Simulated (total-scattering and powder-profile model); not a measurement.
# BaBrF: G(r) from the crystal structure

BaBrF (space group P4/nmm, No. 129); a = 4.508 Å and c = 7.441 Å. G(r) = 4πr(ρ(r) − ρ₀) was simulated for X-rays from the atoms' positions and thermal motion, cut at Q = 24 Å⁻¹ as a measurement would be.

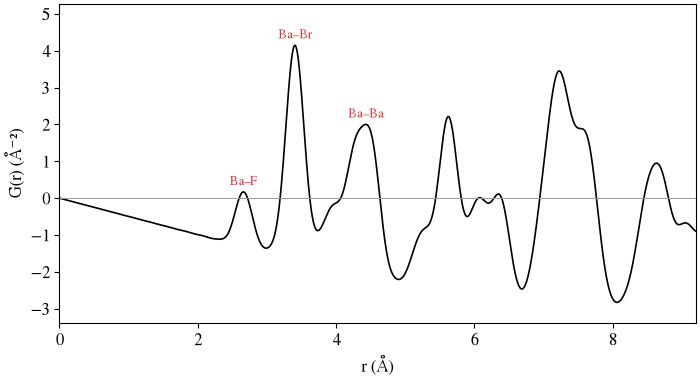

The first peak, at 2.66 Å, comes from Ba–F pairs: in the structure Ba has four F neighbours at 2.67 Å. Next come F–F pairs at 3.19 Å. Below the first distance there are no pairs, so G(r) falls along −4πρ₀r, here with ρ₀ = 0.040 atoms/Å³. With X-rays a pair counts by the product of its electrons: Ba–Ba weighs 39 times as much as F–F.
